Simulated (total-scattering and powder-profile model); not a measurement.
# CdCl₂: how vibrations blur the distances

CdCl₂ (space group P4̄m2, No. 115), with a = 4.077 Å and c = 5.347 Å (computed by DFT). G(r) was computed for X-rays from the same positions with three strengths of thermal motion, and cut at Q = 24 Å⁻¹.

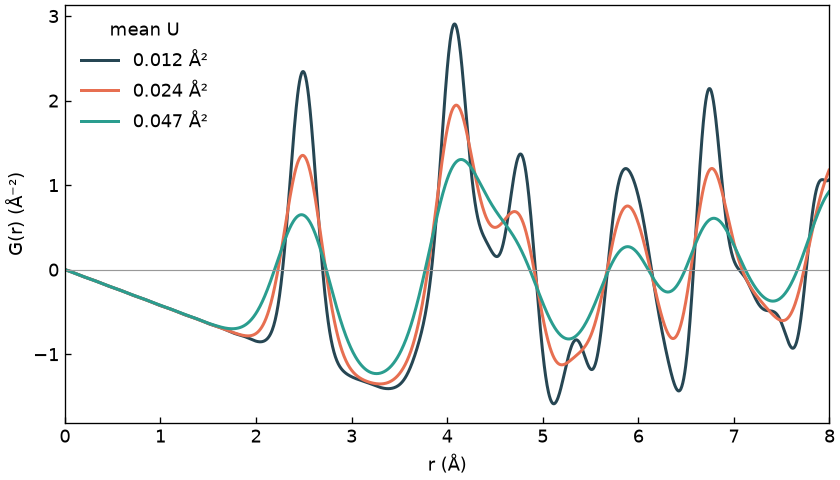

The highest peak shown, at 4.08 Å, sinks from 2.9 to 1.3 Å⁻² as the mean square displacement of the atoms (along one direction) goes from 0.012 to 0.047 Å². A pair's distance spreads by the displacements of both atoms, so its peak has the variance Uᵢ + Uⱼ; the number of pairs, and with it the area, stays. The model lets near neighbours move partly together, which keeps the first peaks sharper than the far ones. CdCl₂ normally takes another structure (R3̄m).
